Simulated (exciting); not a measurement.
# Li2O: the O K edge from the Bethe–Salpeter equation

Aim: the O K absorption edge of Li2O with the electron–hole interaction treated explicitly, and what each term of the kernel does.

Main program and level: exciting sodium; X-ray absorption, core-level Bethe-Salpeter equation, exchange and statically screened direct term, Tamm-Dancoff, all-electron LAPW+lo PBE.

### 1. Starting point

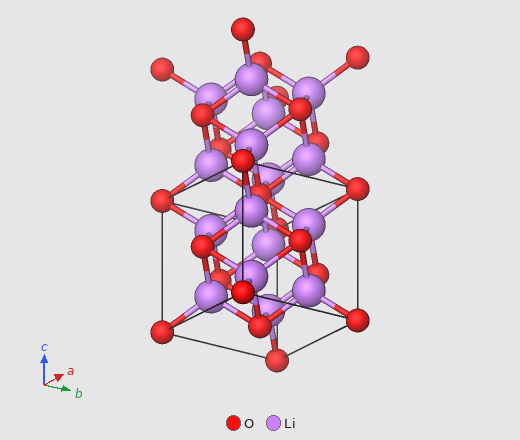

Start, viewed from a free direction; oxygen red, lithium purple. 1×1×2 cells are drawn. This picture shows the conventional cell, with its axes. Some periodic images of atoms are drawn too.

Coordinates:

```cif
data_structure
_symmetry_space_group_name_H-M 'P 1'
_symmetry_Int_Tables_number 1
_cell_length_a 3.2598
_cell_length_b 3.2598
_cell_length_c 3.2598
_cell_angle_alpha 60.000
_cell_angle_beta 60.000
_cell_angle_gamma 60.000
_cell_volume 24.49
loop_
_atom_site_label
_atom_site_type_symbol
_atom_site_fract_x
_atom_site_fract_y
_atom_site_fract_z
_atom_site_occupancy
O1 O 0.00000 0.00000 0.00000 1
Li2 Li 0.75000 0.75000 0.75000 1
Li3 Li 0.25000 0.25000 0.25000 1
```

Differences between curves are given as r.m.s. difference over r.m.s. height.

### 2. Ground state

The species files are the program's own, with muffin-tin radii set in the input.

input.xml

```
<input>
  <title>Li2O</title>
  <structure speciespath="." autormt="false" epslat="1.0e-5">
    <crystal>
      <basevect>0.0000000000 4.3558187165 4.3558187165</basevect>
      <basevect>4.3558187165 0.0000000000 4.3558187165</basevect>
      <basevect>4.3558187165 4.3558187165 0.0000000000</basevect>
    </crystal>
    <species speciesfile="O.xml" rmt="1.755">
      <atom coord="0.0000000000 0.0000000000 0.0000000000"/>
    </species>
    <species speciesfile="Li.xml" rmt="1.904">
      <atom coord="0.7500000000 0.7500000000 0.7500000000"/>
      <atom coord="0.2500000000 0.2500000000 0.2500000000"/>
    </species>
  </structure>
  <groundstate do="fromscratch" xctype="GGA_PBE" ngridk="5 5 5" rgkmax="7" gmaxvr="14" nempty="8" swidth="0.001" maxscl="100" epsengy="1e-5"/>
</input>
```

Command:

```bash
OMP_NUM_THREADS=1 mpirun -n 2 exciting
```

Numbers of over 12 decimals in the logs are rounded to 6 here.

What it wrote:

```text
EXCITING SODIUM started
********************************************************************************
* Ground-state run starting from atomic densities                              *
********************************************************************************
+ Starting initialization                                                      +
[... lattice and species ...]
 Spin treatment                             :    spin-unpolarised
 Number of Bravais lattice symmetries       :      48
[...]
+ Self-consistent loop stopped                                                 +
 STATE.OUT is written
********************************************************************************
* Groundstate module stopped                                                   *
********************************************************************************
 Total time spent (seconds)                 :        15.21
- CAUTION! Warnings have been written in file WARNING.OUT !                    -
| EXCITING SODIUM stopped                                                      =
[key lines of the parts left out:]
Total energy                               :       -90.43224345
Fermi energy                               :         0.12901539
```

Run time: 16 s. Hardware: 2 MPI ranks of Arm Neoverse V1, shared host.

The warnings file holds hints only, no warning.

The mesh shows a gap of 5.34 eV. Core levels (Dirac, from the valence top):

```csv
atom,level,energy (eV)
O,1s1/2,-503.1
```

### 3. A richer basis for the empty states

Each species file gets more local orbitals, built from u and its energy derivative at 0.15 Ha and u at 0.9 Ha.

input.xml is that of step 2.

SPECIES.xml, added lines

```
<lo l="L">  <!-- L = 0, 1, 2 -->
  <wf matchingOrder="0" trialEnergy="0.1500" searchE="false"/>
  <wf matchingOrder="1" trialEnergy="0.1500" searchE="false"/>
  <wf matchingOrder="0" trialEnergy="0.9000" searchE="false"/>
</lo>
```

Command:

```bash
OMP_NUM_THREADS=1 mpirun -n 2 exciting
```

What it wrote:

```text
EXCITING SODIUM started
********************************************************************************
* Ground-state run starting from atomic densities                              *
********************************************************************************
+ Starting initialization                                                      +
[... lattice and species ...]
 Spin treatment                             :    spin-unpolarised
 Number of Bravais lattice symmetries       :      48
[...]
+ Self-consistent loop stopped                                                 +
 STATE.OUT is written
********************************************************************************
* Groundstate module stopped                                                   *
********************************************************************************
 Total time spent (seconds)                 :        14.63
- CAUTION! Warnings have been written in file WARNING.OUT !                    -
| EXCITING SODIUM stopped                                                      =
[key lines of the parts left out:]
Total energy                               :       -90.43281266
Fermi energy                               :         0.12961297
```

It took 16 s on 2 MPI ranks.

Against the first ground state the total energy moves by -5 meV an atom and the gap by -0.02 eV.

### 4. Screening, kernels and BSE for O atom 1

The absorber has 8 Li at 2.00 Å (cubic, site symmetry m-3m).

Edit input.xml of step 3 so:

```diff
@@ -16,3 +16,20 @@
   </structure>
-  <groundstate do="fromscratch" xctype="GGA_PBE" ngridk="5 5 5" rgkmax="7" gmaxvr="14" nempty="8" swidth="0.001" maxscl="100" epsengy="1e-5"/>
+  <groundstate do="skip" xctype="GGA_PBE" ngridk="5 5 5" rgkmax="7" gmaxvr="14" nempty="8" swidth="0.001" maxscl="100" epsengy="1e-5"/>
+  <xs xstype="BSE" ngridk="6 6 6" ngridq="6 6 6" vkloff="0.097 0.273 0.493" rgkmax="7" nempty="16" gqmax="3" lmaxapwwf="5" lmaxemat="2" broad="0.01654" tevout="true">
+    <energywindow intv="18.239 19.856" points="439"/>
+    <screening screentype="full" nempty="31"/>
+    <BSE xas="true" xasspecies="1" xasatom="1" xasedge="K" bsetype="singlet" nstlxas="1 12"/>
+    <qpointset>
+      <qpoint>0 0 0</qpoint>
+    </qpointset>
+    <plan>
+      <doonly task="xsgeneigvec"/>
+      <doonly task="writepmatxs"/>
+      <doonly task="scrgeneigvec"/>
+      <doonly task="scrwritepmat"/>
+      <doonly task="screen"/>
+      <doonly task="scrcoulint"/>
+      <doonly task="exccoulint"/>
+    </plan>
+  </xs>
 </input>
```

input.xml for the last start (plan only)

```
  <plan>
    <doonly task="bse"/>
  </plan>
```

Command:

```bash
OMP_NUM_THREADS=1 mpirun -n 2 exciting
OMP_NUM_THREADS=2 exciting
```

What it wrote:

```text
| EXCITING SODIUM started for task xsgeneigvec ( 301)                          =
One-shot GS runs for BSE calculations
One-shot GS runs for k+qmt/2 grids
Info(xsgeneigvec): Generating eigenvectors for Q-point      1
Info(xsgeneigvec): Generation of eigenvectors finished
| EXCITING SODIUM started for task writepmatxs ( 320)                          =
Info(writepmatxs): Momentum matrix elements finished
| EXCITING SODIUM started for task scrgeneigvec ( 401)                         =
One-shot GS runs for BSE calculations
One-shot GS runs for k+qmt/2 grids
[...]
Info(setup_bse_block): Setting up RR part of hamiltonian
Info(setup_bse_block): Singlet spin state
Info(bse): Diagonalizing RR Hamiltonian (TDA)
Info(bse): Invoking Lapack routine ZHEEVR
      5184 eigen solutions found in the interval:
         i1=       1 i2=    5184
Info(bse): Writing excition energies and oscillator strengths to text file.
Info(makespectrum_dist): Making spectrum using formula for coupling with time reversed AR basis.
Info(makespectrum_dist): Using formalism for vanishing momentum transfer.
Info(writederived): Writing quantities derived from the macroscopic dielectric function.
Info(bselauncher): Spectrum finished for iqmt=  1
Info(bselauncher): All done for BSE type singlet
```

Run time: 25 min. Hardware: 2 MPI ranks.

Wall time by task: xsgeneigvec 5.8 s, writepmatxs 11 s, scrgeneigvec 6 s, scrwritepmat 2.8 s, screen 2.7 min, scrcoulint 15 min, exccoulint 5 min, bse 2 min.

The O K spectrum of O atom 1 (energy from the Kohn–Sham onset, core level to the lowest empty state found on the meshes used, 508.14 eV; the shifted mesh sets it, since it comes nearer the band minimum than the ground-state mesh; Im ε scaled to the maximum of the singlet run; cut below the end of the band set):

| E (eV) | Im ε |
| --- | --- |
| -4.0 | 0.03 |
| -3.0 | 0.05 |
| -2.0 | 0.12 |
| -1.0 | 0.70 |
| 0.0 | 0.52 |
| 1.0 | 0.28 |
| 2.0 | 0.18 |
| 3.0 | 0.17 |
| 4.0 | 0.59 |
| 5.0 | 0.61 |
| 6.0 | 0.43 |
| 7.0 | 0.19 |
| 8.0 | 0.08 |
| 9.0 | 0.05 |
| 10.0 | 0.06 |
| 11.0 | 0.09 |
| 12.0 | 0.10 |
| 13.0 | 0.08 |
| 14.0 | 0.07 |
| 15.0 | 0.13 |
| 16.0 | 0.18 |
| 17.0 | 0.12 |
| 18.0 | 0.14 |
| 19.0 | 0.21 |

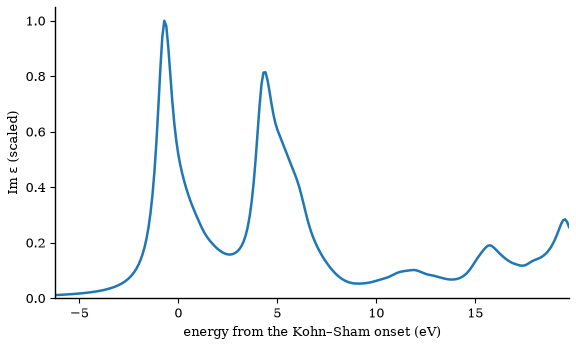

The O K edge of O atom 1.

Maxima (height): -0.7 eV (1.00), 4.4 eV (0.81), 15.7 eV (0.19) and 19.5 eV (0.28).

The Hamiltonian has 5184 rows. The lowest groups of eigenvalues and the brightest ones, on the scale above. Core spinors bring spin-forbidden partners, so dark means forbidden by spin or by symmetry, and the shifted mesh splits states that symmetry would keep together:

```csv
energy (eV),states within 10 meV,relative strength
-1.638,2,dark
-1.039,2,0.0015
-1.023,2,dark
-0.765,1,dark
-0.742,3,0.53
-0.711,2,1.00
-0.701,2,0.21
4.147,2,0.14
4.219,2,0.39
4.234,2,0.10
4.258,2,0.10
```

### 5. Independent particles

Edit input.xml of step 4 so:

```diff
@@ -20,3 +20,3 @@
     <screening screentype="full" nempty="31"/>
-    <BSE xas="true" xasspecies="1" xasatom="1" xasedge="K" bsetype="singlet" nstlxas="1 12"/>
+    <BSE xas="true" xasspecies="1" xasatom="1" xasedge="K" bsetype="IP" nstlxas="1 12"/>
     <qpointset>
@@ -25,9 +25,3 @@
     <plan>
-      <doonly task="xsgeneigvec"/>
-      <doonly task="writepmatxs"/>
-      <doonly task="scrgeneigvec"/>
-      <doonly task="scrwritepmat"/>
-      <doonly task="screen"/>
-      <doonly task="scrcoulint"/>
-      <doonly task="exccoulint"/>
+      <doonly task="bse"/>
     </plan>
```

Command:

```bash
OMP_NUM_THREADS=2 exciting
```

What it wrote:

```text
| EXCITING SODIUM started for task bse ( 445)                                  =
Info(bselauncher): Init time:    0.259198
Info(bselauncher): Setting up and diagonalizing BSE Hamiltonian.
Info(bselauncher): Using momentum transfer vectors from list :   1 to  1
Info(bselauncher): Distributing qmt-points over   1 processes.
Info(bselauncher): BSE type: IP
Info(bselauncher): Momentum transfer list index: iqmt=  1
Info(bselauncher): Momentum transfer: vqmtl=   0.000   0.000   0.000
Info(bse): Inspecting occupations...
Info(setranges_modxs): Number of non-reduced k-points:      216
[...]
highest unoccupied state:  18
  Opening gap with a scissor of:      0.000/H      0.000/eV
Info(select_transitions): Number of participating transitions:    5184
Info(bse): Selecting transitions...
Info(bse):bsegap (eV):   508.141669
Info(bse): IP requested, nothing much to do
Info(bse): Writing excition energies and oscillator strengths to text file.
Info(makespectrum_dist): Making spectrum using formula for coupling with time reversed AR basis.
Info(makespectrum_dist): Using formalism for vanishing momentum transfer.
Info(writederived): Writing quantities derived from the macroscopic dielectric function.
Info(bselauncher): Spectrum finished for iqmt=  1
Info(bselauncher): All done for BSE type IP
```

Wall time 1.5 s (2 threads).

Maxima (height): 2.4 eV (0.33), 8.4 eV (0.80), 13.0 eV (0.15) and 17.7 eV (0.26). Against the singlet run the r.m.s. difference is 102 %. Moving the earlier curve by +3.3 eV leaves 49 %. The highest maximum lies at 8.4 eV (0.80), against -0.7 eV (1.00).

### 6. Exchange alone

Edit input.xml of step 5 so:

```diff
@@ -20,3 +20,3 @@
     <screening screentype="full" nempty="31"/>
-    <BSE xas="true" xasspecies="1" xasatom="1" xasedge="K" bsetype="IP" nstlxas="1 12"/>
+    <BSE xas="true" xasspecies="1" xasatom="1" xasedge="K" bsetype="RPA" nstlxas="1 12"/>
     <qpointset>
```

Command:

```bash
OMP_NUM_THREADS=2 exciting
```

What it wrote:

```text
| EXCITING SODIUM started for task bse ( 445)                                  =
Info(bselauncher): Init time:    0.260578
Info(bselauncher): Setting up and diagonalizing BSE Hamiltonian.
Info(bselauncher): Using momentum transfer vectors from list :   1 to  1
Info(bselauncher): Distributing qmt-points over   1 processes.
Info(bselauncher): BSE type: RPA
Info(bselauncher): Momentum transfer list index: iqmt=  1
Info(bselauncher): Momentum transfer: vqmtl=   0.000   0.000   0.000
Info(bse): Inspecting occupations...
Info(setranges_modxs): Number of non-reduced k-points:      216
[...]
Info(setup_bse_block): Setting up RR part of hamiltonian
Info(setup_bse_block): Using RPA approximation
Info(bse): Diagonalizing RR Hamiltonian (TDA)
Info(bse): Invoking Lapack routine ZHEEVR
      5184 eigen solutions found in the interval:
         i1=       1 i2=    5184
Info(bse): Writing excition energies and oscillator strengths to text file.
Info(makespectrum_dist): Making spectrum using formula for coupling with time reversed AR basis.
Info(makespectrum_dist): Using formalism for vanishing momentum transfer.
Info(writederived): Writing quantities derived from the macroscopic dielectric function.
Info(bselauncher): Spectrum finished for iqmt=  1
Info(bselauncher): All done for BSE type RPA
```

Elapsed: 1.9 min, on 2 threads.

Maxima (height): 2.4 eV (0.32), 8.5 eV (0.80), 13.0 eV (0.15) and 17.7 eV (0.26). The spectrum differs from the independent-particle run by 4 % r.m.s.

### 7. Broadening

Changed against the first singlet run: half width (eV) from 0.45 to 1.35.

Edit input.xml of step 6 so:

```diff
@@ -17,6 +17,6 @@
   <groundstate do="skip" xctype="GGA_PBE" ngridk="5 5 5" rgkmax="7" gmaxvr="14" nempty="8" swidth="0.001" maxscl="100" epsengy="1e-5"/>
-  <xs xstype="BSE" ngridk="6 6 6" ngridq="6 6 6" vkloff="0.097 0.273 0.493" rgkmax="7" nempty="16" gqmax="3" lmaxapwwf="5" lmaxemat="2" broad="0.01654" tevout="true">
+  <xs xstype="BSE" ngridk="6 6 6" ngridq="6 6 6" vkloff="0.097 0.273 0.493" rgkmax="7" nempty="16" gqmax="3" lmaxapwwf="5" lmaxemat="2" broad="0.04961" tevout="true">
     <energywindow intv="18.239 19.856" points="439"/>
     <screening screentype="full" nempty="31"/>
-    <BSE xas="true" xasspecies="1" xasatom="1" xasedge="K" bsetype="RPA" nstlxas="1 12"/>
+    <BSE xas="true" xasspecies="1" xasatom="1" xasedge="K" bsetype="singlet" nstlxas="1 12"/>
     <qpointset>
```

Command:

```bash
OMP_NUM_THREADS=2 exciting
```

What it wrote:

```text
| EXCITING SODIUM started for task bse ( 445)                                  =
Info(bselauncher): Init time:    0.256280
Info(bselauncher): Setting up and diagonalizing BSE Hamiltonian.
Info(bselauncher): Using momentum transfer vectors from list :   1 to  1
Info(bselauncher): Distributing qmt-points over   1 processes.
Info(bselauncher): BSE type: singlet
Info(bselauncher): Momentum transfer list index: iqmt=  1
Info(bselauncher): Momentum transfer: vqmtl=   0.000   0.000   0.000
Info(bse): Inspecting occupations...
[...]
Info(setup_bse_block): Setting up RR part of hamiltonian
Info(setup_bse_block): Singlet spin state
Info(bse): Diagonalizing RR Hamiltonian (TDA)
Info(bse): Invoking Lapack routine ZHEEVR
      5184 eigen solutions found in the interval:
         i1=       1 i2=    5184
Info(bse): Writing excition energies and oscillator strengths to text file.
Info(makespectrum_dist): Making spectrum using formula for coupling with time reversed AR basis.
Info(makespectrum_dist): Using formalism for vanishing momentum transfer.
Info(writederived): Writing quantities derived from the macroscopic dielectric function.
Info(bselauncher): Spectrum finished for iqmt=  1
Info(bselauncher): All done for BSE type singlet
```

Wall time 2 min (2 threads).

The spectrum differs from the singlet run by 39 % r.m.s. The highest maximum lies at 4.6 eV (0.45), against -0.7 eV (1.00). Only the width of each line changes; the area stays. A table step wider than the lines misses their tops.

```csv
E (eV),first run,this run
-11.0,0.00,0.01
-10.0,0.00,0.01
-9.0,0.01,0.02
-8.0,0.01,0.02
-7.0,0.01,0.03
-6.0,0.01,0.03
-5.0,0.02,0.05
-4.0,0.03,0.07
-3.0,0.05,0.12
-2.0,0.12,0.22
-1.0,0.70,0.39
0.0,0.52,0.41
1.0,0.28,0.31
2.0,0.18,0.26
3.0,0.17,0.28
4.0,0.59,0.40
5.0,0.61,0.44
6.0,0.43,0.34
7.0,0.19,0.23
8.0,0.08,0.14
9.0,0.05,0.11
10.0,0.06,0.10
11.0,0.09,0.10
12.0,0.10,0.10
13.0,0.08,0.10
14.0,0.07,0.10
15.0,0.13,0.12
16.0,0.18,0.14
17.0,0.12,0.13
18.0,0.14,0.14
19.0,0.21,0.16
```

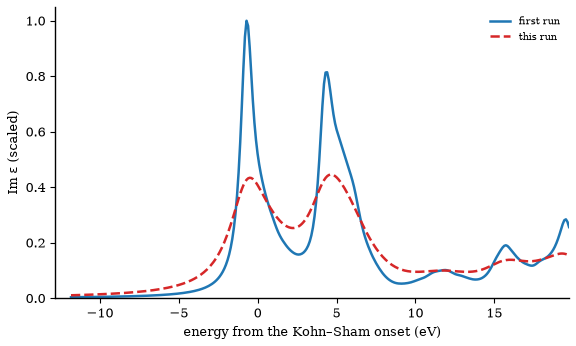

This run beside the first singlet run.

### 8. Local-field cutoff

Changed against the first singlet run: cutoff of the screened term (bohr⁻¹) from 3 to 4.

Edit input.xml of step 7 so:

```diff
@@ -17,3 +17,3 @@
   <groundstate do="skip" xctype="GGA_PBE" ngridk="5 5 5" rgkmax="7" gmaxvr="14" nempty="8" swidth="0.001" maxscl="100" epsengy="1e-5"/>
-  <xs xstype="BSE" ngridk="6 6 6" ngridq="6 6 6" vkloff="0.097 0.273 0.493" rgkmax="7" nempty="16" gqmax="3" lmaxapwwf="5" lmaxemat="2" broad="0.04961" tevout="true">
+  <xs xstype="BSE" ngridk="6 6 6" ngridq="6 6 6" vkloff="0.097 0.273 0.493" rgkmax="7" nempty="16" gqmax="4" lmaxapwwf="5" lmaxemat="2" broad="0.01654" tevout="true">
     <energywindow intv="18.239 19.856" points="439"/>
@@ -25,3 +25,5 @@
     <plan>
-      <doonly task="bse"/>
+      <doonly task="xsgeneigvec"/>
+      <doonly task="screen"/>
+      <doonly task="scrcoulint"/>
     </plan>
```

Command:

```bash
OMP_NUM_THREADS=1 mpirun -n 2 exciting
```

What it wrote:

```text
| EXCITING SODIUM started for task xsgeneigvec ( 301)                          =
One-shot GS runs for BSE calculations
One-shot GS runs for k+qmt/2 grids
Info(xsgeneigvec): Generating eigenvectors for Q-point      1
Info(xsgeneigvec): Generation of eigenvectors finished
| EXCITING SODIUM started for task screen ( 430)                               =
Info(screenlauncher): Calculating screening for unshifted q-grid.
Info(screenlauncher): Number of q points:      16
Info(screenlauncher): lowest (partially)  unoccupied state:      7
Info(screenlauncher): highest (partially) occupied state  :      6
Info(screenlauncher): number of occupied states considered:    6
Info(screenlauncher): number of unoccupied states considered:   32
Info(screenlauncher): Starting loop over q-points
Info(screenlauncher): Screening for unshifted q-grid finished
Info(screenlauncher): Screening finished
| EXCITING SODIUM started for task scrcoulint ( 440)                           =
Info(scrcoulintlauncher): Setting up screened Coulomb interaction matrix W.
Info(scrcoulintlauncher): Using momentum transfer vectors from list :   1 to  1
Info(scrcoulintlauncher): Calculating screened Coulomb interaction matrix W
Info(scrcoulintlauncher): Momentum transfer list index: iqmt=  1
Info(scrcoulintlauncher): Momentum transfer: vqmtl=   0.000   0.000   0.000
Info(scrcoulintlauncher): Calculating RR block of W
Info(scrcoulint): Inspecting occupations...
Info(setranges_modxs): Number of non-reduced k-points:      216
Info(setranges_modxs): Number of states considered:       23
Info(setranges_modxs): Number of (partially) occupied states:        2
Info(setranges_modxs): Highest (partially) occupied states:        6
Info(setranges_modxs): Number of (partially) unoccupied states:       17
Info(setranges_modxs): Lowest (partially) unoccupied states:        7
Info(scrcoulint): Selecting transitions...
Info(select_transitions): Inspecting transitions in the  band interval:
  lowest occupied state:   1
  highest occupied state:   2
  lowest unoccupied state:   7
  highest unoccupied state:  18
  Opening gap with a scissor of:      0.000/H      0.000/eV
Info(select_transitions): Number of participating transitions:    5184
Info(scrcoulint): Size of file SCCLI will be about     0.201153 GB
Info(scrcoulint): Using q-grid
Info(scrcoulint): Number of reduced q-points:     16
Info(scrcoulint): Number of non-reduced q-points:    216
Warning(init2/xs): input%xs%gqmax >= gkmax:    4.000000000       3.988603989    
Warning(init2/xs): input%xs%gqmax >= gkmax:    4.000000000       3.988603989    
Warning(init2/xs): input%xs%gqmax >= gkmax:    4.000000000       3.988603989    
Warning(init2/xs): input%xs%gqmax >= gkmax:    4.000000000       3.988603989    
Warning(init2/xs): input%xs%gqmax >= gkmax:    4.000000000       3.988603989    
Warning(init2/xs): input%xs%gqmax >= gkmax:    4.000000000       3.988603989    
Warning(init2offs/xs): input%xs%gqmax >= gkmax:    4.000000000       3.988603989    
Warning(init2offs/xs): input%xs%gqmax >= gkmax:    4.000000000       3.988603989    
Warning(init2offs/xs): input%xs%gqmax >= gkmax:    4.000000000       3.988603989    
Warning(init2offs/xs): input%xs%gqmax >= gkmax:    4.000000000       3.988603989
```

Run time: 24 min. Hardware: 2 MPI ranks.

The run was cut off at its time limit.

(Continued in part 2 of 2.)

[Banner, clock and machine lines of the logs are left out without a mark of their own.]

[Logs are printed without paths, hosts, clocks, repeated set-up lines and the standing remarks that a program may print on its own settings, such as how far it seeks lower states.]

[Hosts, paths, dates, database ids (printed as entryN), source tags and the programs' standing remarks are cut or masked in the printed files.]
